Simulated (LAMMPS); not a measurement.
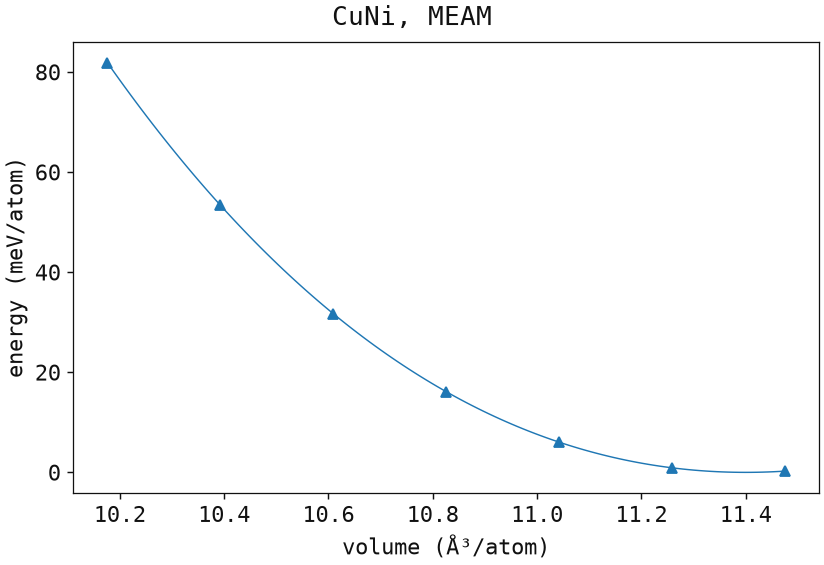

The figure shows the energy against volume for CuNi, space group R-3m (No. 166).

Starting cell:
```cif
data_structure
_symmetry_space_group_name_H-M 'P 1'
_symmetry_Int_Tables_number 1
_cell_length_a 4.3156
_cell_length_b 4.3156
_cell_length_c 4.3156
_cell_angle_alpha 33.369
_cell_angle_beta 33.369
_cell_angle_gamma 33.369
_cell_volume 21.65
loop_
_atom_site_label
_atom_site_type_symbol
_atom_site_fract_x
_atom_site_fract_y
_atom_site_fract_z
_atom_site_occupancy
Cu1 Cu 0.00000 0.00000 0.00000 1
Ni1 Ni 0.50000 0.50000 0.50000 1
```

Calculation (LAMMPS 22 Jul 2025 update 4): interatomic potential or force field; energies at scaled volumes of the given cell, shape and fractions fixed unless a setting frees them, counted from the fit's minimum, third-order Birch-Murnaghan fit.

- method: MEAM
- potentials: library.meam

This calculation gives: equilibrium volume 11.40 Å³/atom and bulk modulus 163 GPa.

Now Ni is replaced by Pt on all its sites, which gives CuPt in the same structure. How do these quantities change?

The equilibrium volume rises from 11.40 to 13.70 Å³/atom (+20 %) and the bulk modulus rises from 163 to 211 GPa (+29 %).

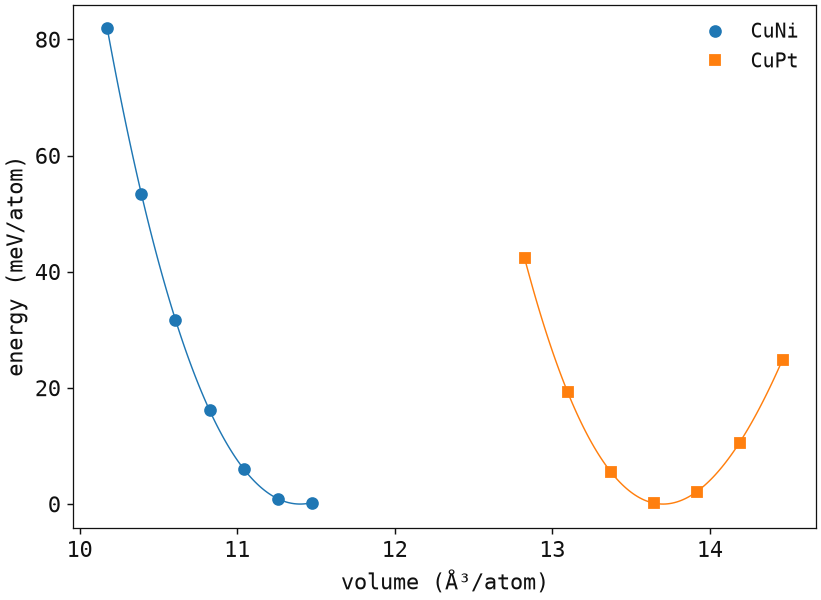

The two results together.

For both, limits of the calculation: cross terms by mixing rule; shape and atomic fractions are frozen while scaling, which makes layered, chain and framework solids too stiff.

V0 and the bulk modulus come from third-order Birch–Murnaghan fits.

Cost: of two timed runs behind this, the shorter took 0.09 s of wall time and the longer 0.1 s, on one thread of Arm Neoverse V1 or Arm Neoverse V2. Launch command: `lmp -in in.lammps -log none -nocite`. The hosts were shared with other jobs.
